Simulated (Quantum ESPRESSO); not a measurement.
# How the atoms sit in TiO₂

Anatase (TiO₂) in the tetragonal space group I4₁/amd, a = 3.745 Å and c = 9.454 Å. This is the relaxed structure, by LDA in Quantum ESPRESSO.

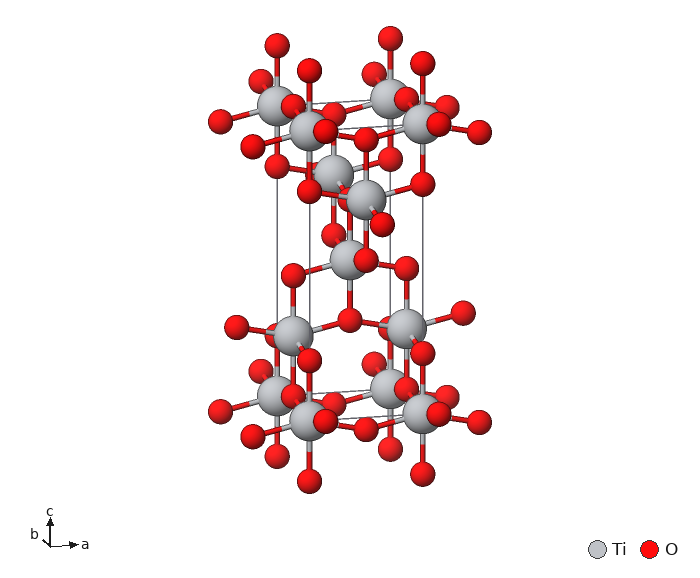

The frame is the conventional cell. Atoms beyond the cell are drawn where they complete the neighbours of those inside.

Around each Ti lie six O, 1.91–1.97 Å away. Each O is bound to three Ti. The bonds link all atoms into one three-dimensional net.

The conventional cell holds 4 formula units in 132.6 Å³, which makes a density of 4.00 g/cm³.

Cost of the run (Quantum ESPRESSO's pw.x, cell relaxation, LDA, TiO2, 6 atoms, k-mesh 8×8×8, cutoff 612.3 eV): 1.7 min of wall time on 8 MPI ranks of Intel Xeon Platinum 8259CL at 2.50GHz (Skylake/Cascade Lake), shared host.

[This study's Quantum ESPRESSO runs used version 7.5.]
